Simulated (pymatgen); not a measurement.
# NaCoO₂: X-ray powder diffraction

NaCoO₂ is trigonal, space group R3̄m (No. 166). This is a computed pattern, not a measured one: kinematic X-ray intensities for Cu Kα₁ radiation (1.5406 Å) from 5° to 95°, with the atoms at rest and neutral spherical atoms. Lines under 1 % of the strongest are left out.

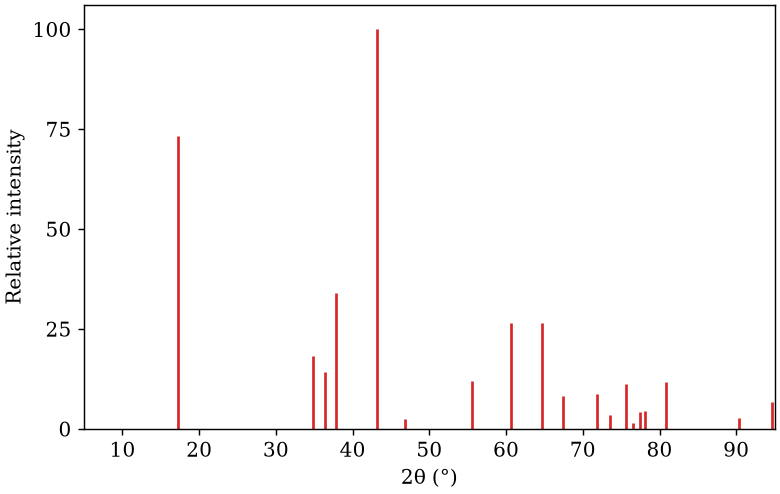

**(110) stands at 64.64° and (003) at 17.21°. What are a and c of this trigonal cell?** (110) gives a = d√(4(h² + hk + k²)/3) = 1.441 × 2.000 = 2.88 Å; (003) gives c = 3d = 3 × 5.147 = 15.44 Å.

**Where would the line at 37.86° stand with Co Kα radiation (1.79026 Å)?** The spacing stays at 2.374 Å, so sin θ = 1.79026 / (2 × 2.374) = 0.3771 and 2θ = 44.3°.

**Which spacing of lattice planes gives the strongest line?** d = λ / (2 sin θ) = 1.5406 / (2 × sin 21.565°) = 2.096 Å; the planes are (104).

Cost of the run (pymatgen, X-ray powder pattern, NaCoO2): 1.3 s of wall time on 1 thread of Arm Neoverse V2, shared host.
